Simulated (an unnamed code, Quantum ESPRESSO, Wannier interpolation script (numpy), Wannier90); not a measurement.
# Berry curvature and Hall response of FeCo, part 4 of 4

Wanted: a Wannier model of FeCo with spin–orbit coupling, checked against the run, and its Hall response.

Quantum ESPRESSO and Wannier90; PBEsol, plane waves, spinors with spin–orbit coupling; Wannier interpolation.

So far. Step 9 (Berry-phase sums): On the meshes from coarse to fine the spin Hall component z:xy at 300 K reads -35, -201 and -144 (hbar/e) S/cm. The last step changes it by about 40 %, so the sum is not converged.

## (10) Spin Hall conductivity by postw90

Level of this step: PBEsol plane-wave DFT on spinors with spin-orbit coupling, PseudoDojo norm-conserving fully relativistic potentials; Wannier interpolation, rigid bands, intrinsic parts; majority spin along the axis (Wannier90).

postw90 gives one component by its own formula, as a check of size and sign.

w.win

```
(the same file with)
berry = true
berry_task = shc
shc_method = qiao
berry_kmesh = 18 18 12
shc_alpha = 2
shc_beta = 3
shc_gamma = 1
kubo_adpt_smr = false
kubo_smr_fixed_en_width = 0.1
fermi_energy_min = 17.5838
fermi_energy_max = 19.5838
fermi_energy_step = 0.1
```

On the command line:

```
> OMP_NUM_THREADS=1 mpirun -n 2 postw90.x w > shc.out
```

What it wrote:

```text
[excerpt: banners, tables of k-points and intermediate centres left out]
                                    SYSTEM
                                    ------
                              Lattice Vectors (Ang)
                    a_1     1.416725  -2.007249   0.000000
                    a_2     1.416725   2.007249   0.000000
                    a_3     0.000000   0.000000   3.994520
                   Unit Cell Volume:      22.71859  (Ang^3)
                        Reciprocal-Space Vectors (Ang^-1)
                    b_1     2.217503  -1.565124   0.000000
                    b_2     2.217503   1.565124  -0.000000
                    b_3    -0.000000   0.000000   1.572951
 *----------------------------------------------------------------------------*
 |   Site       Fractional Coordinate          Cartesian Coordinate (Ang)     |
 +----------------------------------------------------------------------------+
 | fe   1   0.50000   0.50000   0.50000   |    1.41673   0.00000   1.99726    |
 | co   1   0.00000   0.00000   0.00000   |    0.00000   0.00000   0.00000    |
 *----------------------------------------------------------------------------*
 *-------------------------------- POSTW90 -----------------------------------*
 |  Number of Wannier Functions               :                36             |
 |  Number of electrons per state             :                 1             |
 |  Scissor shift applied to conduction bands :             0.000             |
 |  Number of valence bands                   :       not defined             |
 |  Fermi energy     :      21 steps from   17.584 to   19.584 eV             |
 |  Output verbosity (1=low, 5=high)          :                 1             |
 |  Timing Level (1=low, 5=high)              :                 1             |
[... cut ...]
 +----------------------------------------------------------------------------+
 | Completeness relation is fully satisfied [Eq. (B1), PRB 56, 12847 (1997)]  |
 +----------------------------------------------------------------------------+
 |                  b_k Vectors (Ang^-1) and Weights (Ang^2)                  |
 |                  ----------------------------------------                  |
 |            No.         b_k(x)      b_k(y)      b_k(z)        w_b           |
 |            ---        --------------------------------     --------        |
 +----------------------------------------------------------------------------+
 |                           b_k Directions (Ang^-1)                          |
 |                           -----------------------                          |
 |            No.           x           y           z                         |
 |            ---        --------------------------------                     |
 +----------------------------------------------------------------------------+
 Reading restart information from file w.chk :
 written on   at 21:24:34 ... done
 Reading overlaps from w.mmn in get_AA_R
 Reading spin matrices from w.spn in get_SS_R : Created
 Reading spin matrices from w.spn in get_SHC_R : Created
 Reading overlaps from w.mmn in get_SHC_R
 Properties calculated in module  b e r r y
   * Spin Hall Conductivity
     Qiao's SHC (Phys.Rev.B 98.214402)
     Fermi energy scan
 Calculation started
 Interpolation grid: 18 18 12
 Using fixed smearing
       fixed smearing width    0.100 eV
 Output data files related to Spin Hall conductivity:
   * w-shc-fermiscan.dat
 All done: postw90 exiting
```

The component asked for, x:yz, has its spin off the axis of the moments.

T = 0 K, mesh [18, 18, 12]. Spin Hall conductivity, x:yz against shift of the Fermi energy, zero at the Fermi energy typed for the model:

```
shift of the Fermi energy (eV)  spin Hall conductivity, x:yz ((hbar/e) S/cm)
                        -1.000                                         -46.1
                        -0.900                                          71.7
                        -0.800                                           198
                        -0.700                                           114
                        -0.600                                           273
                        -0.500                                           229
                        -0.400                                           412
                        -0.300                                           352
                        -0.200                                           129
                        -0.100                                           250
                         0.000                                           251
                         0.100                                           951
                         0.200                                           445
                         0.300                                           683
                         0.400                                          1354
                         0.500                                           505
                         0.600                                           486
                         0.700                                           191
                         0.800                                           149
                         0.900                                           199
                         1.000                                          87.7
```

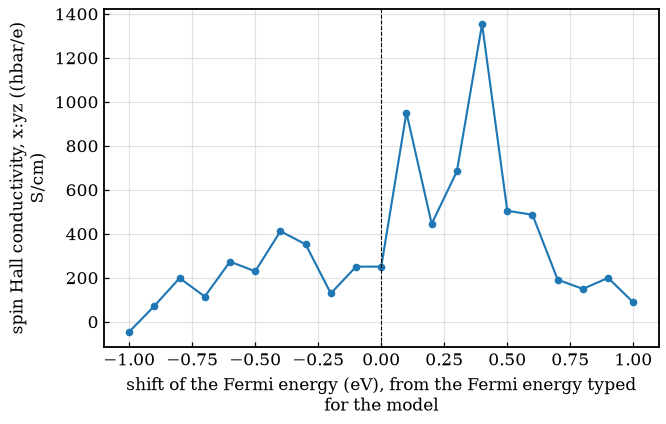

Spin Hall conductivity, x:yz against shift of the Fermi energy.

The scan is centred on the Fermi energy typed for the model. At zero temperature and on this coarse mesh it is a rough check: at zero shift it gives 251, and the dense sum at 300 K gave 834 for this component, at a Fermi energy moved by -32 meV. The two also damp close pairs of states differently (0.1 and 0.02 eV), which matters where spin–orbit splittings are that small.

## (11) A check by hand

The volume an atom is 11.36 Å³, and its cube root, d = 2.25 Å, serves as a length scale. One conductance quantum over that length gives (e²/h)/d = 3.874×10⁻⁵ S / 2.25×10⁻⁸ cm = 1722 S/cm. The computed -835 S/cm is -0.48 of that. For a sample with a resistivity of 50 μΩ cm (σ = 2×10⁴ S/cm, a value assumed for the example) the Hall angle would be -835/20000 = -4.2 %.

## (12) Results

| Item | Value |
| --- | --- |
| state | ferromagnetic |
| anomalous Hall conductivity at 300 K (yz, zx, xy) | 0, 0, -835 S/cm |
| anomalous Nernst conductivity at 300 K (yz, zx, xy) | 0, 0, 0.99 A/(m K) |
| spin Hall conductivity z:xy (spin:current,field) at 300 K | -144 (hbar/e) S/cm |
| Wannier functions | 36, miss along the path 13 meV r.m.s. near the Fermi energy |

What this shows: At 300 K the intrinsic Hall conductivity along the spin axis is -835 S/cm. The spin Hall conductivity z:xy is -144 (hbar/e) S/cm (in doubt, see below). Within ±1.0 eV this spin Hall component is largest in size, about 354, with the Fermi energy shifted by -0.85 eV, and it changes sign in that range; away from zero shift the mesh wasn't checked. In doubt: the spin Hall value (not converged in the mesh; on the coarsest mesh the averaging over the point group removed a part that isn't small against it). A shift of the Fermi energy by ±0.1 eV moves the largest component between -1078 and -577 S/cm, so doping, disorder or another functional can change it much. The Nernst value follows the slope of the Hall curve: the Mott formula on that slope gives 1.2 A/(m K) against 0.99 from the full integral. The curvature on the map reaches about 155 Å². The search found 4 touching points with a Chern number within 0.2 eV of the Fermi energy; their charges sum to +0. In the results only the spin Hall component with the spin along the moments is given; where spin–orbit splittings are small, it also hangs on the damping of close pairs (0.02 eV here). Only the intrinsic part is computed; wherever there are carriers, scattering adds side-jump and skew parts of either sign. The typed magnetic state was kept; it was not shown to be the lowest, and a real sample may order otherwise. The cell comes from a database of computed structures and need not be a phase that has been made.

[Logs and program files are shortened in this print: banners, set-up blocks, solver, clock and traceback lines can be left out without a mark of their own.]

[Logs are printed without paths, hosts, clocks, repeated set-up lines and the standing remarks that a program may print on its own settings, such as how far it seeks lower states.]

[Hosts, paths, dates, database ids (printed as entryN), source tags and the programs' standing remarks are cut or masked in the printed files.]

[Where a cell is said to come from a database of computed structures, the database is the Materials Project.]

[Lattice constants of own cells that a recipe calls measured were typed without a cited source.]

[This study's Quantum ESPRESSO runs used version 7.5.]
